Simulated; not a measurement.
# AlNH (quartet): PBE, r2SCAN, PBE0, B3LYP, wB97M-V, B2PLYP over vertical spin and charge gaps, 6-31G, part 2 of 3

Gaussian basis; 6-31G, all electrons in the functionals, frozen cores in the correlation of double hybrids and RPA.

## (16) PBE0, charge 1, quintet

Input file in.yaml:

```yaml
crystal:
  periodic: [false, false, false]
  atoms:
    - {symbol: Al, position_ang: [0.000000, -0.031887, 0.689947]}
    - {symbol: N, position_ang: [0.000000, 0.120874, -1.212902]}
    - {symbol: H, position_ang: [0.000000, -0.826124, -1.614269]}
basis:
  gaussian: {orbitals: 6-31G}
total_charge: 1
magnetization: {spin_polarized: true, initial_magnetization: 4}
hamiltonian: {xc: {name: PBE0}}
output: {orbitals: {seedname: orbitals}}
```

On the command line:

```bash
> dft run in.yaml --threads 1 --pin off --events-out ev --progress --plain --max-ram 2393MiB
```

Output (excerpt; [...] marks lines left out):

```text
Functional definition: PBE0
  name "PBE0"
  cite "Adamo & Barone, J. Chem. Phys. 110, 6158 (1999) doi:10.1063/1.478522"
  cite "Perdew, Burke & Ernzerhof, Phys. Rev. Lett. 77, 3865 (1996) doi:10.1103/PhysRevLett.77.3865"
  parent pbe
[...]
302 factors; integrals over basis functions are off by at most 2.8e-4 eV
[...]
mean field -8082.15418503 eV, -297.0136880189 hartree, gradient 2.1e-6 eV, S^2 6.004064; 1 other end points of the search recorded, 0 dependent functions left out
reference -8082.15421372 eV, -297.0136890734 hartree; 12, 8 occupied and 12, 16 virtual orbitals, 302 factors
Total energy: -8082.15421372 eV, -297.0136890734 hartree
```

It took 2.7 s on 1 thread of Intel Xeon at 2.50GHz, shared host.

From the report: ⟨S²⟩ of the determinant 6.004 (pure quintet: 6.00).

From charge 0, quartet: +993.5 kJ/mol.

The fields below are evaluated on a grid from the run's orbitals.

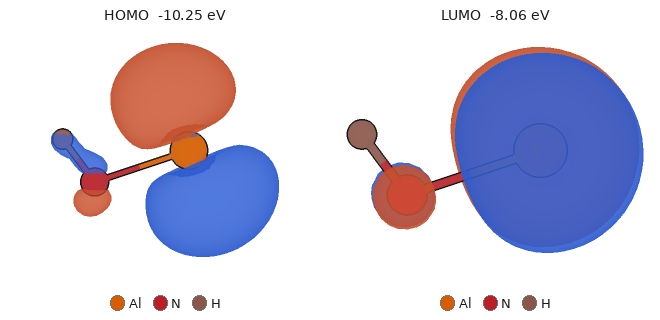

PBE0/6-31G orbitals (alpha spin) near the gap, drawn at the value that encloses 70 % of each; the two colours are the two signs.

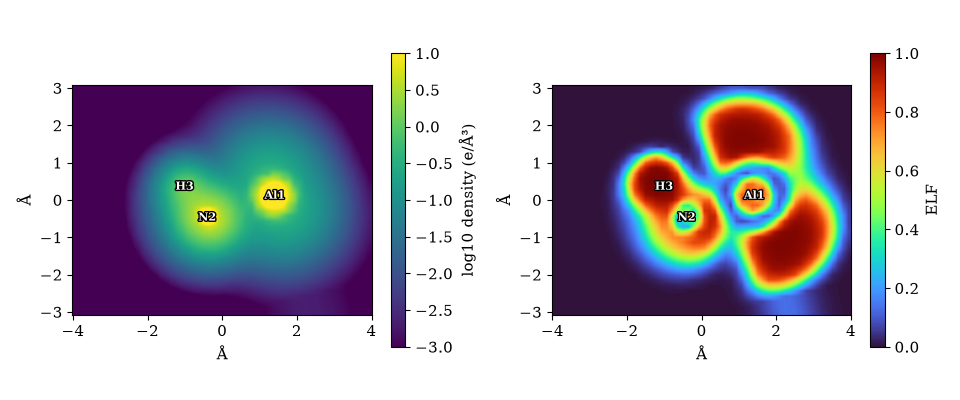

Density (left) and ELF (right) in a plane through or near 3 of the atoms.

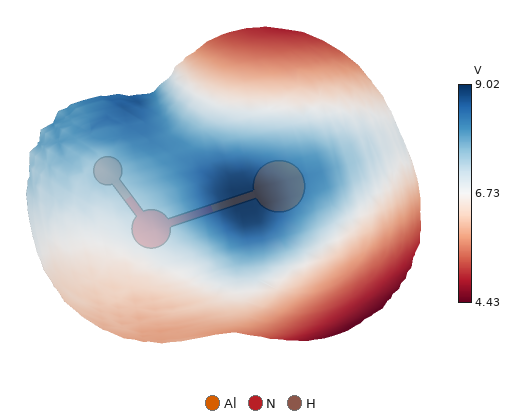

The potential that a unit positive charge feels on the 0.002 e/bohr³ surface, from 4.43 to 9.02 V.

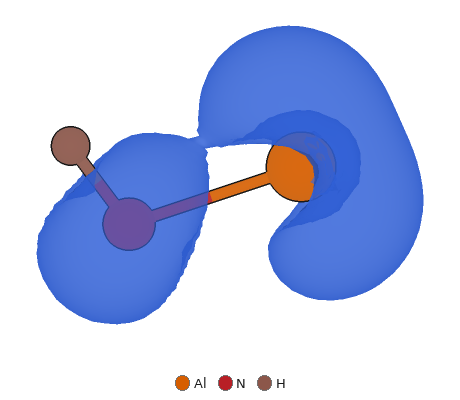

Spin density at ±0.1 e/Å³ (alpha excess blue, beta excess red).

## (17) B3LYP, charge 0, quartet

Changes to in.yaml since step 16:

```diff
@@ -8,5 +8,3 @@
   gaussian: {orbitals: 6-31G}
-total_charge: 1
-magnetization: {spin_polarized: true, initial_magnetization: 4}
-hamiltonian: {xc: {name: PBE0}}
-output: {orbitals: {seedname: orbitals}}
+magnetization: {spin_polarized: true, initial_magnetization: 3}
+hamiltonian: {xc: {name: B3LYP}}
```

Same command.

Output (excerpt; [...] marks lines left out):

```text
Functional definition: B3LYP
  name "B3LYP"
  cite "Stephens, Devlin, Chabalowski & Frisch, J. Phys. Chem. 98, 11623 (1994) doi:10.1021/j100096a001"
  cite "Becke, Phys. Rev. A 38, 3098 (1988) doi:10.1103/PhysRevA.38.3098"
  cite "Lee, Yang & Parr, Phys. Rev. B 37, 785 (1988) doi:10.1103/PhysRevB.37.785"
  cite "Vosko, Wilk & Nusair, Can. J. Phys. 58, 1200 (1980) doi:10.1139/p80-159"
[...]
302 factors; integrals over basis functions are off by at most 2.8e-4 eV
[...]
mean field -8097.81072547 eV, -297.5890552676 hartree, gradient 4.6e-6 eV, S^2 3.756498; 5 other end points of the search recorded, 0 dependent functions left out
reference -8097.81090480 eV, -297.5890618581 hartree; 12, 9 occupied and 12, 15 virtual orbitals, 302 factors
Total energy: -8097.81090480 eV, -297.5890618581 hartree
```

Wall time 5 s (1 thread of Intel Xeon at 2.50GHz, shared host).

From the report: ⟨S²⟩ of the determinant 3.756 (pure quartet: 3.75).

## (18) B3LYP, charge 0, doublet

Changes to in.yaml since step 17:

```diff
@@ -8,3 +8,3 @@
   gaussian: {orbitals: 6-31G}
-magnetization: {spin_polarized: true, initial_magnetization: 3}
+magnetization: {spin_polarized: true, initial_magnetization: 1}
 hamiltonian: {xc: {name: B3LYP}}
```

Same command.

Output (excerpt; [...] marks lines left out):

```text
Functional definition: B3LYP
  name "B3LYP"
  cite "Stephens, Devlin, Chabalowski & Frisch, J. Phys. Chem. 98, 11623 (1994) doi:10.1021/j100096a001"
  cite "Becke, Phys. Rev. A 38, 3098 (1988) doi:10.1103/PhysRevA.38.3098"
  cite "Lee, Yang & Parr, Phys. Rev. B 37, 785 (1988) doi:10.1103/PhysRevB.37.785"
  cite "Vosko, Wilk & Nusair, Can. J. Phys. 58, 1200 (1980) doi:10.1139/p80-159"
[...]
302 factors; integrals over basis functions are off by at most 2.8e-4 eV
[...]
mean field -8100.33685682 eV, -297.6818888825 hartree, gradient 1.6e-6 eV, S^2 0.774426; 1 other end points of the search recorded, 0 dependent functions left out
reference -8100.33703109 eV, -297.6818952870 hartree; 11, 10 occupied and 13, 14 virtual orbitals, 302 factors
Total energy: -8100.33703109 eV, -297.6818952870 hartree
```

Wall time 3.1 s (1 thread of Intel Xeon at 2.50GHz, shared host).

From the report: ⟨S²⟩ of the determinant 0.774 (pure doublet: 0.75).

From charge 0, quartet: -243.7 kJ/mol.

## (19) B3LYP, charge 0, sextet

Changes to in.yaml since step 18:

```diff
@@ -8,3 +8,3 @@
   gaussian: {orbitals: 6-31G}
-magnetization: {spin_polarized: true, initial_magnetization: 1}
+magnetization: {spin_polarized: true, initial_magnetization: 5}
 hamiltonian: {xc: {name: B3LYP}}
```

Same command.

Output (excerpt; [...] marks lines left out):

```text
Functional definition: B3LYP
  name "B3LYP"
  cite "Stephens, Devlin, Chabalowski & Frisch, J. Phys. Chem. 98, 11623 (1994) doi:10.1021/j100096a001"
  cite "Becke, Phys. Rev. A 38, 3098 (1988) doi:10.1103/PhysRevA.38.3098"
  cite "Lee, Yang & Parr, Phys. Rev. B 37, 785 (1988) doi:10.1103/PhysRevB.37.785"
  cite "Vosko, Wilk & Nusair, Can. J. Phys. 58, 1200 (1980) doi:10.1139/p80-159"
[...]
302 factors; integrals over basis functions are off by at most 2.8e-4 eV
[...]
mean field -8093.09952017 eV, -297.4159216662 hartree, gradient 6.6e-5 eV, S^2 8.754160; 0 other end points of the search recorded, 0 dependent functions left out
reference -8093.09970944 eV, -297.4159286218 hartree; 13, 8 occupied and 11, 16 virtual orbitals, 302 factors
Total energy: -8093.09970944 eV, -297.4159286218 hartree
```

Wall time 2.3 s (1 thread of Intel Xeon at 2.50GHz, shared host).

From the report: ⟨S²⟩ of the determinant 8.754 (pure sextet: 8.75).

From charge 0, quartet: +454.6 kJ/mol.

## (20) B3LYP, charge 1, triplet

Changes to in.yaml since step 19:

```diff
@@ -8,3 +8,4 @@
   gaussian: {orbitals: 6-31G}
-magnetization: {spin_polarized: true, initial_magnetization: 5}
+total_charge: 1
+magnetization: {spin_polarized: true, initial_magnetization: 2}
 hamiltonian: {xc: {name: B3LYP}}
```

Launched as before.

Output (excerpt; [...] marks lines left out):

```text
Functional definition: B3LYP
  name "B3LYP"
  cite "Stephens, Devlin, Chabalowski & Frisch, J. Phys. Chem. 98, 11623 (1994) doi:10.1021/j100096a001"
  cite "Becke, Phys. Rev. A 38, 3098 (1988) doi:10.1103/PhysRevA.38.3098"
  cite "Lee, Yang & Parr, Phys. Rev. B 37, 785 (1988) doi:10.1103/PhysRevB.37.785"
  cite "Vosko, Wilk & Nusair, Can. J. Phys. 58, 1200 (1980) doi:10.1139/p80-159"
[...]
302 factors; integrals over basis functions are off by at most 2.8e-4 eV
[...]
mean field -8091.99533224 eV, -297.3753435082 hartree, gradient 1.3e-5 eV, S^2 2.020001; 0 other end points of the search recorded, 0 dependent functions left out
reference -8091.99551384 eV, -297.3753501822 hartree; 11, 9 occupied and 13, 15 virtual orbitals, 302 factors
Total energy: -8091.99551384 eV, -297.3753501822 hartree
```

Run time: 1.6 s. Hardware: 1 thread of Intel Xeon at 2.50GHz, shared host.

From the report: ⟨S²⟩ of the determinant 2.020 (pure triplet: 2.00).

From charge 0, quartet: +561.1 kJ/mol.

## (21) B3LYP, charge 1, quintet

Changes to in.yaml since step 20:

```diff
@@ -9,3 +9,3 @@
 total_charge: 1
-magnetization: {spin_polarized: true, initial_magnetization: 2}
+magnetization: {spin_polarized: true, initial_magnetization: 4}
 hamiltonian: {xc: {name: B3LYP}}
```

Same command.

Output (excerpt; [...] marks lines left out):

```text
Functional definition: B3LYP
  name "B3LYP"
  cite "Stephens, Devlin, Chabalowski & Frisch, J. Phys. Chem. 98, 11623 (1994) doi:10.1021/j100096a001"
  cite "Becke, Phys. Rev. A 38, 3098 (1988) doi:10.1103/PhysRevA.38.3098"
  cite "Lee, Yang & Parr, Phys. Rev. B 37, 785 (1988) doi:10.1103/PhysRevB.37.785"
  cite "Vosko, Wilk & Nusair, Can. J. Phys. 58, 1200 (1980) doi:10.1139/p80-159"
[...]
302 factors; integrals over basis functions are off by at most 2.8e-4 eV
[...]
mean field -8087.30280213 eV, -297.2028962075 hartree, gradient 6.5e-6 eV, S^2 6.004083; 4 other end points of the search recorded, 0 dependent functions left out
reference -8087.30299120 eV, -297.2029031557 hartree; 12, 8 occupied and 12, 16 virtual orbitals, 302 factors
Total energy: -8087.30299120 eV, -297.2029031557 hartree
```

It took 4.1 s on 1 thread of Intel Xeon at 2.50GHz, shared host.

From the report: ⟨S²⟩ of the determinant 6.004 (pure quintet: 6.00).

From charge 0, quartet: +1013.9 kJ/mol.

## (22) wB97M-V, charge 0, quartet

Changes to in.yaml since step 21:

```diff
@@ -8,4 +8,4 @@
   gaussian: {orbitals: 6-31G}
-total_charge: 1
-magnetization: {spin_polarized: true, initial_magnetization: 4}
-hamiltonian: {xc: {name: B3LYP}}
+magnetization: {spin_polarized: true, initial_magnetization: 3}
+hamiltonian: {xc: {name: wB97M-V}}
+output: {forces: true, orbitals: {seedname: orbitals}}
```

Same command.

Output:

```text
Functional definition: wB97M-V
  name "wB97M-V"
  cite "Mardirossian & Head-Gordon, J. Chem. Phys. 144, 214110 (2016) doi:10.1063/1.4952647"
  cite "Becke, J. Chem. Phys. 107, 8554 (1997) doi:10.1063/1.475007"
  cite "Vydrov & Van Voorhis, J. Chem. Phys. 133, 244103 (2010) doi:10.1063/1.3521275"
  # Of w^i u^j: cxij and so on, Table III.
  parameter omega = 0.3/bohr
  parameter cx = 0.15
  parameter cx01 = 1.007
  parameter cx10 = 0.259
  parameter css00 = 0.443
  parameter css04 = -1.437
  parameter css10 = -4.535
  parameter css20 = -3.390
  parameter css43 = 4.278
  parameter cos00 = 1.000
  parameter cos10 = 1.358
  parameter cos20 = 2.924
  parameter cos21 = -8.812
  parameter cos60 = -1.390
  parameter cos61 = 9.142
  parameter b = 6.0
  parameter c = 0.01
  gx(w, u) = 1 - cx + cx01*u + cx10*w
  gss(w, u) = css00 + css04*u^4 + css10*w + css20*w^2 + css43*w^4*u^3
  gos(w, u) = cos00 + cos10*w + (cos20 + cos21*u)*w^2 + (cos60 + cos61*u)*w^6
  exchange = spin_sum(e_x_unif_sr(omega)*gx(b97_w, b97_u_x)) + cx*exact_x_sr(omega) + exact_x_lr(omega)
  correlation = spin_sum(e_c_pw_mod_same_spin*gss(b97_w, b97_u_same))
      + integral(e_c_pw_mod_opposite_spin*gos(b97_w_opposite, b97_u_opposite)) + vv10(b, c)
302 factors; integrals over basis functions are off by at most 2.8e-4 eV
121 factors; integrals over basis functions are off by at most 2.7e-6 eV
mean field evaluation 1: about -8094.5882 eV, gradient 1.6e1 eV
mean field evaluation 2: about -8094.7658 eV, gradient 1.6e1 eV
mean field evaluation 4: about -8096.0346 eV, gradient 3.4e-1 eV
mean field evaluation 8: about -8096.0617 eV, gradient 7.8e-2 eV
mean field evaluation 16: about -8096.0620 eV, gradient 1.3e-4 eV
mean field evaluation 32: about -8095.9355 eV, gradient 1.8e0 eV
mean field -8096.06204297 eV, -297.5247923711 hartree, gradient 3.5e-6 eV, S^2 3.759571; 2 other end points of the search recorded, 0 dependent functions left out
the calculation of the forces begins
reference -8096.06207589 eV, -297.5247935810 hartree; 12, 9 occupied and 12, 15 virtual orbitals, 302 factors
Total energy: -8096.06207589 eV, -297.5247935810 hartree
Atom 0 at     0.000000    -0.031887     0.689947 Å, force    -0.000000     0.004439     1.444571 eV/Å
Atom 1 at     0.000000     0.120874    -1.212902 Å, force     0.000000     0.378425    -1.040359 eV/Å
Atom 2 at     0.000000    -0.826124    -1.614269 Å, force    -0.000000    -0.382864    -0.404212 eV/Å
Dipole moment:     0.000000    -0.236175     0.060599 e Å
```

It took 11 s on 1 thread of Intel Xeon at 2.50GHz, shared host.

From the report: ⟨S²⟩ of the determinant 3.760 (pure quartet: 3.75).

## (23) wB97M-V, charge 0, doublet

Changes to in.yaml since step 22:

```diff
@@ -8,4 +8,4 @@
   gaussian: {orbitals: 6-31G}
-magnetization: {spin_polarized: true, initial_magnetization: 3}
+magnetization: {spin_polarized: true, initial_magnetization: 1}
 hamiltonian: {xc: {name: wB97M-V}}
-output: {forces: true, orbitals: {seedname: orbitals}}
+output: {orbitals: {seedname: orbitals}}
```

Same command.

Output (excerpt; [...] marks lines left out):

```text
Functional definition: wB97M-V
  name "wB97M-V"
  cite "Mardirossian & Head-Gordon, J. Chem. Phys. 144, 214110 (2016) doi:10.1063/1.4952647"
  cite "Becke, J. Chem. Phys. 107, 8554 (1997) doi:10.1063/1.475007"
  cite "Vydrov & Van Voorhis, J. Chem. Phys. 133, 244103 (2010) doi:10.1063/1.3521275"
  # Of w^i u^j: cxij and so on, Table III.
[...]
  gx(w, u) = 1 - cx + cx01*u + cx10*w
[...]
302 factors; integrals over basis functions are off by at most 2.8e-4 eV
121 factors; integrals over basis functions are off by at most 2.7e-6 eV
[...]
mean field -8098.74656924 eV, -297.6234468918 hartree, gradient 1.8e-6 eV, S^2 0.753762; 2 other end points of the search recorded, 0 dependent functions left out
reference -8098.74660231 eV, -297.6234481074 hartree; 11, 10 occupied and 13, 14 virtual orbitals, 302 factors
Total energy: -8098.74660231 eV, -297.6234481074 hartree
```

Run time: 23 s. Hardware: 1 thread of Intel Xeon at 2.50GHz, shared host.

From the report: ⟨S²⟩ of the determinant 0.754 (pure doublet: 0.75).

From charge 0, quartet: -259.0 kJ/mol.

## (24) wB97M-V, charge 0, sextet

Changes to in.yaml since step 23:

```diff
@@ -8,3 +8,3 @@
   gaussian: {orbitals: 6-31G}
-magnetization: {spin_polarized: true, initial_magnetization: 1}
+magnetization: {spin_polarized: true, initial_magnetization: 5}
 hamiltonian: {xc: {name: wB97M-V}}
```

Launched as before.

Output (excerpt; [...] marks lines left out):

```text
Functional definition: wB97M-V
  name "wB97M-V"
  cite "Mardirossian & Head-Gordon, J. Chem. Phys. 144, 214110 (2016) doi:10.1063/1.4952647"
  cite "Becke, J. Chem. Phys. 107, 8554 (1997) doi:10.1063/1.475007"
  cite "Vydrov & Van Voorhis, J. Chem. Phys. 133, 244103 (2010) doi:10.1063/1.3521275"
  # Of w^i u^j: cxij and so on, Table III.
[...]
  gx(w, u) = 1 - cx + cx01*u + cx10*w
[...]
302 factors; integrals over basis functions are off by at most 2.8e-4 eV
121 factors; integrals over basis functions are off by at most 2.7e-6 eV
[...]
mean field -8091.35469696 eV, -297.3518005962 hartree, gradient 4.7e-5 eV, S^2 8.754716; 0 other end points of the search recorded, 0 dependent functions left out
reference -8091.35473161 eV, -297.3518018693 hartree; 13, 8 occupied and 11, 16 virtual orbitals, 302 factors
Total energy: -8091.35473161 eV, -297.3518018693 hartree
```

Wall time 7.5 s (1 thread of Intel Xeon at 2.50GHz, shared host).

From the report: ⟨S²⟩ of the determinant 8.755 (pure sextet: 8.75).

From charge 0, quartet: +454.2 kJ/mol.

## (25) wB97M-V, charge 1, triplet

Changes to in.yaml since step 24:

```diff
@@ -8,3 +8,4 @@
   gaussian: {orbitals: 6-31G}
-magnetization: {spin_polarized: true, initial_magnetization: 5}
+total_charge: 1
+magnetization: {spin_polarized: true, initial_magnetization: 2}
 hamiltonian: {xc: {name: wB97M-V}}
```

The command is unchanged.

Output (excerpt; [...] marks lines left out):

```text
Functional definition: wB97M-V
  name "wB97M-V"
  cite "Mardirossian & Head-Gordon, J. Chem. Phys. 144, 214110 (2016) doi:10.1063/1.4952647"
  cite "Becke, J. Chem. Phys. 107, 8554 (1997) doi:10.1063/1.475007"
  cite "Vydrov & Van Voorhis, J. Chem. Phys. 133, 244103 (2010) doi:10.1063/1.3521275"
  # Of w^i u^j: cxij and so on, Table III.
[...]
  gx(w, u) = 1 - cx + cx01*u + cx10*w
[...]
302 factors; integrals over basis functions are off by at most 2.8e-4 eV
121 factors; integrals over basis functions are off by at most 2.7e-6 eV
[...]
mean field -8090.50350735 eV, -297.3205199548 hartree, gradient 5.3e-5 eV, S^2 2.021281; 0 other end points of the search recorded, 0 dependent functions left out
reference -8090.50354357 eV, -297.3205212861 hartree; 11, 9 occupied and 13, 15 virtual orbitals, 302 factors
Total energy: -8090.50354357 eV, -297.3205212861 hartree
```

Run time: 6.5 s. Hardware: 1 thread of Intel Xeon at 2.50GHz, shared host.

From the report: ⟨S²⟩ of the determinant 2.021 (pure triplet: 2.00).

From charge 0, quartet: +536.3 kJ/mol.

## (26) wB97M-V, charge 1, quintet

Changes to in.yaml since step 25:

```diff
@@ -9,3 +9,3 @@
 total_charge: 1
-magnetization: {spin_polarized: true, initial_magnetization: 2}
+magnetization: {spin_polarized: true, initial_magnetization: 4}
 hamiltonian: {xc: {name: wB97M-V}}
```

Launched as before.

Output (excerpt; [...] marks lines left out):

```text
Functional definition: wB97M-V
  name "wB97M-V"
  cite "Mardirossian & Head-Gordon, J. Chem. Phys. 144, 214110 (2016) doi:10.1063/1.4952647"
  cite "Becke, J. Chem. Phys. 107, 8554 (1997) doi:10.1063/1.475007"
  cite "Vydrov & Van Voorhis, J. Chem. Phys. 133, 244103 (2010) doi:10.1063/1.3521275"
  # Of w^i u^j: cxij and so on, Table III.
[...]
  gx(w, u) = 1 - cx + cx01*u + cx10*w
[...]
302 factors; integrals over basis functions are off by at most 2.8e-4 eV
121 factors; integrals over basis functions are off by at most 2.7e-6 eV
[...]
mean field -8085.69190620 eV, -297.1436968740 hartree, gradient 6.1e-6 eV, S^2 6.004925; 1 other end points of the search recorded, 0 dependent functions left out
reference -8085.69194226 eV, -297.1436981993 hartree; 12, 8 occupied and 12, 16 virtual orbitals, 302 factors
Total energy: -8085.69194226 eV, -297.1436981993 hartree
```

Wall time 10 s (1 thread of Intel Xeon at 2.50GHz, shared host).

From the report: ⟨S²⟩ of the determinant 6.005 (pure quintet: 6.00).

From charge 0, quartet: +1000.6 kJ/mol.

## (27) B2PLYP, charge 0, quartet

Input file in.yaml:

```yaml
crystal:
  periodic: [false, false, false]
  atoms:
    - {symbol: Al, position_ang: [0.000000, -0.031887, 0.689947]}
    - {symbol: N, position_ang: [0.000000, 0.120874, -1.212902]}
    - {symbol: H, position_ang: [0.000000, -0.826124, -1.614269]}
basis:
  gaussian: {orbitals: 6-31G}
magnetization: {spin_polarized: true, initial_magnetization: 3}
hamiltonian: {xc: {name: B2PLYP}}
correlation: {electrons: outside_noble_gas}
```

Same command.

Output (excerpt; [...] marks lines left out):

```text
Functional definition: B2PLYP
  name "B2PLYP"
  cite "Grimme, J. Chem. Phys. 124, 034108 (2006) doi:10.1063/1.2148954"
  cite "Becke, Phys. Rev. A 38, 3098 (1988) doi:10.1103/PhysRevA.38.3098"
  cite "Lee, Yang & Parr, Phys. Rev. B 37, 785 (1988) doi:10.1103/PhysRevB.37.785"
[...]
302 factors; integrals over basis functions are off by at most 2.8e-4 eV
[...]
mean field -8090.95401063 eV, -297.3370756451 hartree, gradient 7.5e-6 eV, S^2 3.765400; 4 other end points of the search recorded, 0 dependent functions left out
6 core orbitals not correlated: weight in the atoms' cores, before any rotation towards them, 1.000 or more for the frozen orbitals, at most 0.000 for the correlated occupied ones
reference -8090.95412372 eV, -297.3370798010 hartree; 6, 3 occupied and 12, 15 virtual orbitals, 302 factors
second order -3.46660553 eV of doubles, -0.00000000 eV of singles
Total energy: -8091.89010721 eV, -297.3714765600 hartree
```

It took 2.9 s on 1 thread of Intel Xeon at 2.50GHz, shared host.

From the report: ⟨S²⟩ of the determinant 3.765 (pure quartet: 3.75).

## (28) B2PLYP, charge 0, doublet

Changes to in.yaml since step 27:

```diff
@@ -8,3 +8,3 @@
   gaussian: {orbitals: 6-31G}
-magnetization: {spin_polarized: true, initial_magnetization: 3}
+magnetization: {spin_polarized: true, initial_magnetization: 1}
 hamiltonian: {xc: {name: B2PLYP}}
```

Launched as before.

Output (excerpt; [...] marks lines left out):

```text
Functional definition: B2PLYP
  name "B2PLYP"
  cite "Grimme, J. Chem. Phys. 124, 034108 (2006) doi:10.1063/1.2148954"
  cite "Becke, Phys. Rev. A 38, 3098 (1988) doi:10.1103/PhysRevA.38.3098"
  cite "Lee, Yang & Parr, Phys. Rev. B 37, 785 (1988) doi:10.1103/PhysRevB.37.785"
[...]
302 factors; integrals over basis functions are off by at most 2.8e-4 eV
[...]
mean field -8093.23325060 eV, -297.4208361689 hartree, gradient 3.2e-8 eV, S^2 0.755392; 8 other end points of the search recorded, 0 dependent functions left out
6 core orbitals not correlated: weight in the atoms' cores, before any rotation towards them, 1.000 or more for the frozen orbitals, at most 0.000 for the correlated occupied ones
reference -8093.23335920 eV, -297.4208401600 hartree; 5, 4 occupied and 13, 14 virtual orbitals, 302 factors
second order -4.00600838 eV of doubles, -0.00000000 eV of singles
Total energy: -8094.31498146 eV, -297.4605890450 hartree
```

It took 8.5 s on 1 thread of Intel Xeon at 2.50GHz, shared host.

From the report: ⟨S²⟩ of the determinant 0.755 (pure doublet: 0.75).

From charge 0, quartet: -234.0 kJ/mol.

## (29) B2PLYP, charge 0, sextet

Changes to in.yaml since step 28:

```diff
@@ -8,3 +8,3 @@
   gaussian: {orbitals: 6-31G}
-magnetization: {spin_polarized: true, initial_magnetization: 1}
+magnetization: {spin_polarized: true, initial_magnetization: 5}
 hamiltonian: {xc: {name: B2PLYP}}
```

Same command.

Output (excerpt; [...] marks lines left out):

```text
Functional definition: B2PLYP
  name "B2PLYP"
  cite "Grimme, J. Chem. Phys. 124, 034108 (2006) doi:10.1063/1.2148954"
  cite "Becke, Phys. Rev. A 38, 3098 (1988) doi:10.1103/PhysRevA.38.3098"
  cite "Lee, Yang & Parr, Phys. Rev. B 37, 785 (1988) doi:10.1103/PhysRevB.37.785"
[...]
302 factors; integrals over basis functions are off by at most 2.8e-4 eV
[...]
mean field -8086.95343478 eV, -297.1900571941 hartree, gradient 8.4e-6 eV, S^2 8.756588; 0 other end points of the search recorded, 0 dependent functions left out
6 core orbitals not correlated: weight in the atoms' cores, before any rotation towards them, 1.000 or more for the frozen orbitals, at most 0.000 for the correlated occupied ones
reference -8086.95355702 eV, -297.1900616863 hartree; 7, 2 occupied and 11, 16 virtual orbitals, 302 factors
second order -2.06862978 eV of doubles, -0.00000000 eV of singles
Total energy: -8087.51208706 eV, -297.2105872868 hartree
```

Run time: 1.9 s. Hardware: 1 thread of Intel Xeon at 2.50GHz, shared host.

From the report: ⟨S²⟩ of the determinant 8.757 (pure sextet: 8.75).

From charge 0, quartet: +422.4 kJ/mol.

(Part 2 of 3 ends here.)
